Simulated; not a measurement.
# H_i (antibonding, by C) (−1) in a 54-atom cell of SiC (F-43m), part 2 of 2

Aim: the structure, spin and electronic states of H_i (antibonding, by C) in SiC (F-43m) with charge −1. The model is a cell of 54 host atoms with 1 H put in.

Plane-wave PAW DFT, r2SCAN; relaxation and single points of a defect supercell at fixed charge in a uniform background.

So far: Set-up; Relaxation, r2SCAN.

## 3. Single point on the relaxed structure

Level of this step: plane-wave PAW DFT, r2SCAN; single point of a charged defect supercell on the structure relaxed with r2SCAN; PAW set soft_1.

This run also reports how far each state near the gap is spread.

File qm1.point/input.yaml:

```yaml
crystal:
  checkpoint: "../qm1.relax.run"
  host: checkpoint
total_charge: -1
basis:
  ecutwfc: 500
  xc_grid: 2
hamiltonian:
  xc: r2scan
  pseudopotentials: { kind: paw, paw: { folder: soft_1 } }
kpoints:
  mp_grid: { grid: [2, 2, 2], shift: [0.5, 0.5, 0.5] }
scf:
  occupations: { method: fixed }
  max_iter: 60
output:
  forces: true
  eigenvalues: true
  charged_corrections:
    epsilon: 7.06
    static_epsilon: 10.43
    defect_position: [0.465221, 0.465221, 0.271005]
  eigenstates: { localisation: true }
  populations: true
  band_densities: [{ bands: [v1, v1] }, { bands: [c1, c1] }]
  write_density: true
  write_potential: true
  volumetric_format: npy
checkpoint:
  read: "../qm1.relax.run"
  write: "../qm1.point.run"
  compress: false
  write_wavefunctions: false
  write_every: 100000
```

Run with:

```bash
> dft run input.yaml --threads 4 --pin off --max-ram 7536MiB --backend cpu --events-out ev --progress --plain --runs-dir out
```

Numbers of over 12 decimals in the logs are rounded to 6 here.

What it wrote:

```text
[...]
crystal.checkpoint: the structure is that of <dir>, a `relax` run, at its step 14: its result, under r2scan at a charge of -1 e; 55 atoms read, 0 with a starting moment; crystal.structure_sha256 for this input is
[...]
Crystal: 55 atoms, lattice volume = 609.897 Å³
Basis set: ecut = 500 eV, 15473 PW (Γ), exchange–correlation on 144×144×144 points (8 copies of the dense FFT grid, shifted against one another)
Bands: 164, of which v1, the nominal top of the filled ones, is band 109 counted from 1 (108 counted from 0)
Symmetry: 1 space group operations
[...]
k-points: 4 of 8 (time reversal used)
[...]
SCF iter   1: F=—  HF=-24065.570842 eV  |F-HF|=—  |Δ(HF+E_count)|=         —  Δρ=1.79e-6  dr2=1.51e-8  dr2_τ=2.85e-10  ethr=2.19e-11  ⟨swp⟩=3.0  Hψ=1531  notcnv=0
[...]
SCF iter   2: F=-24065.570842 eV  HF=-24065.570842 eV  |F-HF|=3.58e-9  |Δ(HF+E_count)|=   5.92e-9  Δρ=1.13e-6  dr2=6.27e-9  dr2_τ=1.13e-10  ethr=6.93e-12  ⟨swp⟩=7.0  Hψ=3195  notcnv=0
SCF 1 converged in 2 iterations: F = -24065.570842 eV  dr2 = 6.27e-9
[...]
SCF converged after 2 iterations
Free energy (F): -24065.570842 eV
[...]
Internal energy: -24065.570842 eV  (E = F + TS)
E sigma→0 (E₀):  -24065.570842 eV
Fermi energy:    10.715708 eV
[...]
--- Forces (eV/Å), atoms counted from 1 ---
  atom   1  Si    -0.00026755    -0.00012657    -0.00335089
  atom   2  C     -0.00283311    -0.00284288     0.00079619
  [... 23 atoms left out ...]
  atom  26  C      0.00139387     0.00083320     0.00195904
  atom  27  Si     0.00075736     0.00090533    -0.00422095
  atom  28  C     -0.00111946    -0.00041752     0.00085103
  [... 2 atoms left out ...]
  atom  31  Si     0.00018748    -0.00004008     0.00041439
  atom  32  C     -0.00596695    -0.00218139    -0.00325646
  atom  33  Si    -0.00208122     0.00177644     0.00595939
  [... 10 atoms left out ...]
  atom  44  C     -0.00147103    -0.00561404    -0.00334212
  atom  45  Si     0.00191617    -0.00218170     0.00509938
  [... 3 atoms left out ...]
  atom  49  Si     0.00136162     0.00120188    -0.00398729
  [... 5 atoms left out ...]
  atom  55  H      0.00111442     0.00104388     0.00348243
  max |Σ_I F_I| component: 9.80e-3 eV/Å
--- Charged-cell corrections in eV (Makov–Payne, q = -1.000 e, ε = 7.060 of the electrons, 10.430 with the ions) ---
[...]
E_corr1          = +0.347327  (monopole, q²α_M/2εL)
  F Makov-Payne    = n/a  (the rows are of the electrons' constant alone; dft place-levels tells what screens the charge)
[...]
--- Band table (eV) ---
[...]
[... further k-points left out ...]
--- Löwdin populations: 55 sites ---
  site symbol       q [e]
     0     Si      3.0281
     1      C      4.9290
  [... 23 atoms left out ...]
    25      C      4.9389
    26     Si      3.0328
    27      C      4.8366
  [... 2 atoms left out ...]
    30     Si      3.0312
    31      C      4.9279
    32     Si      3.0132
  [... 10 atoms left out ...]
    43      C      4.9279
    44     Si      3.0132
  [... 3 atoms left out ...]
    48     Si      3.0441
  [... 5 atoms left out ...]
    54      H      0.8455
  spilling = 0.010820 (of n_electrons = 218.000000)
--- Band densities, each state counted as filled ---
  window                                       electrons  max residual (eV)  cut levels
  bands: [v1, v1]                               2.000000             2.0e-9           0
  bands: [c1, c1]                               2.000000             1.5e-5           0
```

Wall time 11 s (4 threads of Intel Xeon Platinum 8559C (Emerald Rapids), shared host); peak memory 2.7 GiB; 42 s of CPU time.

From eigenstates.tsv, first k-point; energies on the run's zero. The participation number counts the atoms that a state is spread over, of 55; bands count from 0.

| spin | band | energy (eV) | occupation | participation | largest share on | share |
| --- | --- | --- | --- | --- | --- | --- |
| both | 103 | 7.510 | 2.00 | 39.7 | C6 | 0.04 |
| both | 104 | 7.618 | 2.00 | 41.9 | C10 | 0.03 |
| both | 105 | 7.667 | 2.00 | 43.2 | C14 | 0.03 |
| both | 106 | 8.133 | 2.00 | 37.9 | C6 | 0.04 |
| both | 107 | 8.192 | 2.00 | 40.7 | C6 | 0.03 |
| both | 108 | 10.716 | 2.00 | 31.6 | H55 | 0.10 |
| both | 109 | 10.954 | 0.00 | 47.0 | Si45 | 0.05 |
| both | 110 | 11.038 | 0.00 | 49.7 | Si3 | 0.03 |
| both | 111 | 11.529 | 0.00 | 45.6 | Si29 | 0.04 |
| both | 112 | 11.679 | 0.00 | 48.2 | Si33 | 0.04 |
| both | 113 | 11.742 | 0.00 | 49.7 | Si33 | 0.03 |

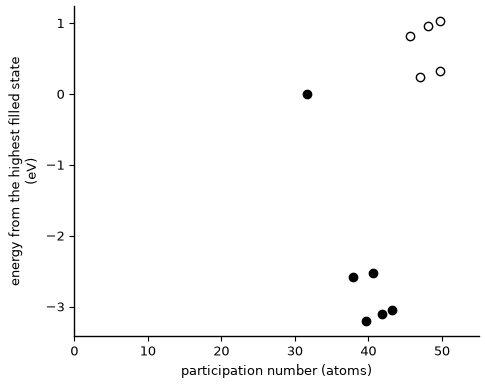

States next to the filling edge at the first k-point: energy against spread. Filled marks are occupied, open marks empty.

Under r2SCAN at the first k-point of a 2×2×2 shifted mesh, the highest filled state is spread over 32 of 55 atoms, and the lowest empty one, 0.24 eV above it, is spread over 47 of 55 atoms.

Valence electrons by atom (Löwdin), nearest atoms first, with the excess over far atoms of the same element, which can also hold differences between inequivalent host sites (the log counts sites from 0):

| atom | distance from the centre (Å) | electrons | excess |
| --- | --- | --- | --- |
| H55 | 0.90 | 0.846 | - |
| C28 | 1.13 | 4.837 | -0.093 |
| Si27 | 1.92 | 3.033 | 0.005 |
| Si33 | 2.03 | 3.013 | -0.015 |
| Si45 | 2.04 | 3.013 | -0.015 |
| C32 | 2.35 | 4.928 | -0.002 |
| C44 | 2.36 | 4.928 | -0.002 |
| C26 | 2.36 | 4.939 | 0.009 |

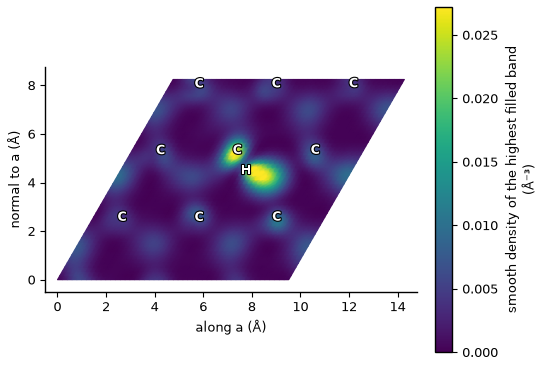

Smooth density of the highest filled band in the ac plane at fractional y = 0.465, through the centre, with atoms of C and H within 0.45 Å of it.

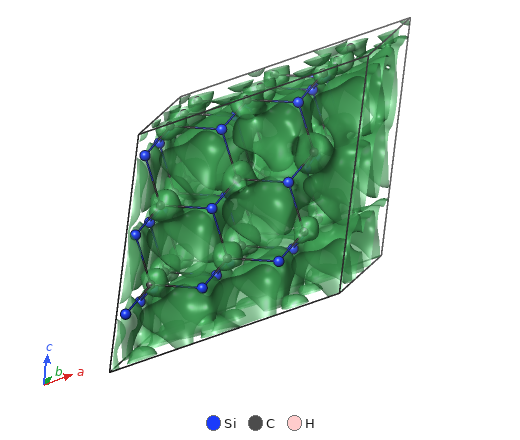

Surface of smooth density of the highest filled band = 0.0033 Å⁻³, which holds about 70 % of the integral of its size. H lies hidden behind other atoms in this view.

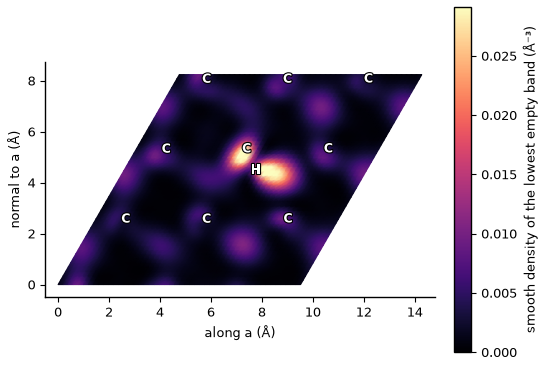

Smooth density of the lowest empty band in the ac plane at fractional y = 0.465, through the centre, with atoms of C and H within 0.45 Å of it.

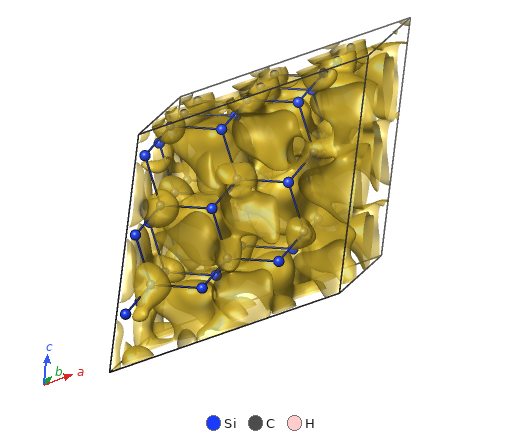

Surface of smooth density of the lowest empty band = 0.0032 Å⁻³, which holds about 70 % of the integral of its size. H lies hidden behind other atoms in this view.

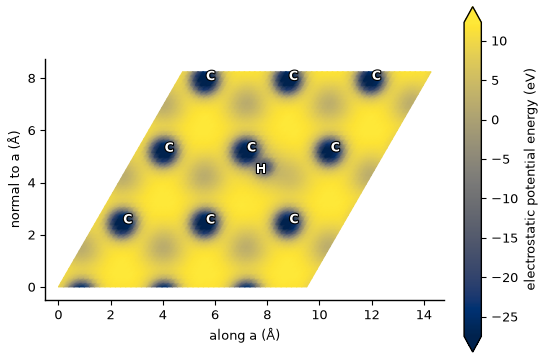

Electrostatic potential energy in the ac plane at fractional y = 0.465, through the centre, with atoms of C and H within 0.45 Å of it. With pseudopotentials it is smooth inside the atoms' cores, unlike the true potential.

From the caveats of place-levels on the r2SCAN run of this state at a 2×2×2 shifted mesh, each cut to its opening words:

- charge −1: it parts from the run at its places by a charge that spreads by about 2.8 Å along one vector (1.3 Å or more is wide), by its potential at epsilon 7.06, taken [...]

## 4. What came out

| Property | Result |
| --- | --- |
| charge | −1 |
| total moment | none, the run has no spin polarisation |
| energy over the lowest state of this charge, uncorrected | 0.18 eV |
| energy gained in the first finished relaxation of this state as set up | 2.05 eV, from the start as set up |
| largest displacement from the places given at the start | 0.90 Å |
| neighbours of H55 | C 1.18, Si 1.76, Si 1.76, C 2.42, C 2.42, C 2.61, C 2.61, Si 2.62 Å |
| highest filled state at the first k-point | spread over 32 of 55 atoms |
| lowest empty state at the first k-point | 0.24 eV above it, spread over 47 of 55 atoms |

What this shows: At charge −1 the cell relaxes by 2.05 eV from its start (a figure that depends in part on that start) in its first finished relaxation; after the last one (r2SCAN) atoms stand up to 0.90 Å from the places given at the start; at the first k-point the highest filled state is spread over 32 of 55 atoms and the lowest empty one lies 0.24 eV above it. place-levels (r2SCAN) holds charge −1 at 2 μB (lowest) and 0 μB (0.15 eV over the lowest), and puts (0/−1) at 1.82 eV (with band filling) above the valence top, with a gap of 1.76 eV. Another run of this charge, with another spin or start, lies 0.18 eV lower under r2SCAN at a 2×2×2 shifted mesh, a margin that sampling or further relaxation can turn. The energy fell by 2.054 eV from the randomly displaced start; against the sites as typed, H55 ends farthest off, by 0.90 Å, once the mean shift is taken out. H55 ends 0.90 Å from where it was put, so the defect's name tells the start alone. What this leaves open: r2SCAN makes the gap too small and tends to spread out bound carriers.

[Logs are printed without paths, hosts, clocks, repeated set-up lines and the standing remarks that a program may print on its own settings, such as how far it seeks lower states.]

[Hosts, paths, dates, database ids (printed as entryN), source tags and the programs' standing remarks are cut or masked in the printed files.]

[A defect's name tells the site on which it was built; relaxed atoms can leave that site.]

[For some hosts the program warned that the k-mesh of the response run may be too coarse for force constants and the static dielectric constant; such warnings are not shown here.]
